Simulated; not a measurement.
# Single-point calculation, with input and output: Si3H4

- system: Si3H4
- method: RKS PBE0-D4/def2-TZVPP

The geometry comes from this level: PBE0-D4/def2-TZVP.

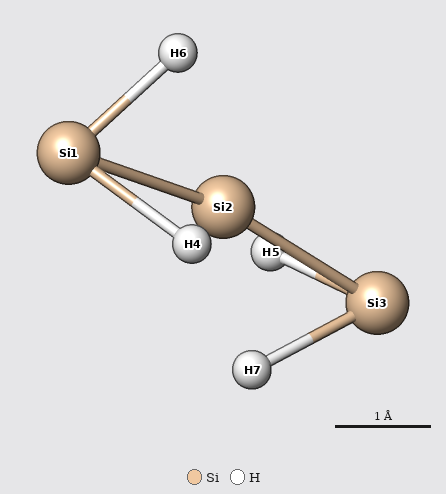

Figure 1. The input geometry (ball-and-stick view, seen at a tilt; atoms are numbered from 1 in the order of the input). Bond lengths as drawn: H–Si 1.56 to 1.65 Å and Si–Si 2.21 Å.

### Results in brief

- outcome: converged
- total energy: −23685.5300 eV
- mean-field energy: −23685.3518 eV
- dispersion energy: −0.1782 eV
- SCF solution under orbital rotations: stable
- HOMO: −6.69 eV
- LUMO: −1.71 eV
- hardware: 2 threads of Arm Neoverse V1, 23 GiB of memory available, shared host
- wall time: 3 s (CPU time 5.8 s)
- peak memory: 0.35 GiB

### Input file
```yaml
crystal:
  periodic: [false, false, false]
  atoms:
    - {symbol: Si, position_ang: [-2.328747, -1.744660, -0.955252]}
    - {symbol: Si, position_ang: [-0.822933, -0.346137, -0.139533]}
    - {symbol: Si, position_ang: [0.956684, 0.618833, 0.749576]}
    - {symbol: H, position_ang: [-1.265365, -2.033690, 0.269367]}
    - {symbol: H, position_ang: [0.547500, 1.248474, -0.616924]}
    - {symbol: H, position_ang: [-2.907859, -0.808506, 0.149285]}
    - {symbol: H, position_ang: [0.925818, -0.726261, -0.202293]}
basis:
  gaussian: {orbitals: def2-TZVPP}
hamiltonian: {xc: pbe0, dispersion: d4}
output: {orbitals: {seedname: orbitals}}
```

Launch command:
```bash
dft run in.yaml --threads 2 --pin off --events-out ev --progress --plain --max-ram 4352MiB
```

### Log
```
Functional definition: PBE0
  name "PBE0"
  cite "Adamo & Barone, J. Chem. Phys. 110, 6158 (1999) doi:10.1063/1.478522"
  cite "Perdew, Burke & Ernzerhof, Phys. Rev. Lett. 77, 3865 (1996) doi:10.1103/PhysRevLett.77.3865"
  parent pbe
  parameter a = 0.25
  parameter kappa = 0.804
  parameter beta = 0.06672455060314922
  exchange = (1 - a)*pbe_x(kappa = kappa, mu = beta*pi^2/3) + a*exact_x
  correlation = pbe_c(beta = beta)
1109 factors; their error is unknown
mean field evaluation 1: about -23683.8213 eV, gradient 2.0e1 eV
mean field evaluation 2: about -23684.2409 eV, gradient 1.9e1 eV
mean field evaluation 4: about -23685.2984 eV, gradient 1.3e0 eV
mean field evaluation 8: about -23685.3048 eV, gradient 1.7e-2 eV
mean field evaluation 16: about -23685.3518 eV, gradient 2.3e-5 eV
mean field -23685.35177301 eV, -870.4206231500 hartree, gradient 2.3e-5 eV, S^2 0.000000; 0 other end points of the search recorded, 0 dependent functions left out
reference -23685.35180197 eV, -870.4206242143 hartree; 23, 23 occupied and 159, 159 virtual orbitals, 1109 factors
Total energy: -23685.52999686 eV, -870.4271727558 hartree
```

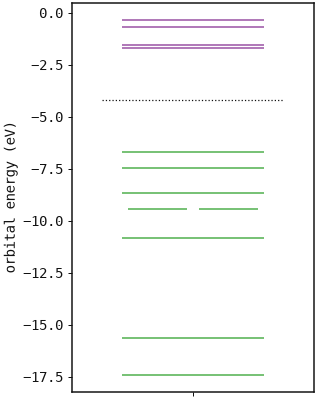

Figure 2. Orbital energies near the frontier; the dotted line parts filled from empty levels, and levels within 0.02 eV of each other stand side by side. Highest filled −6.69 eV, lowest empty −1.71 eV, 4.98 eV apart.
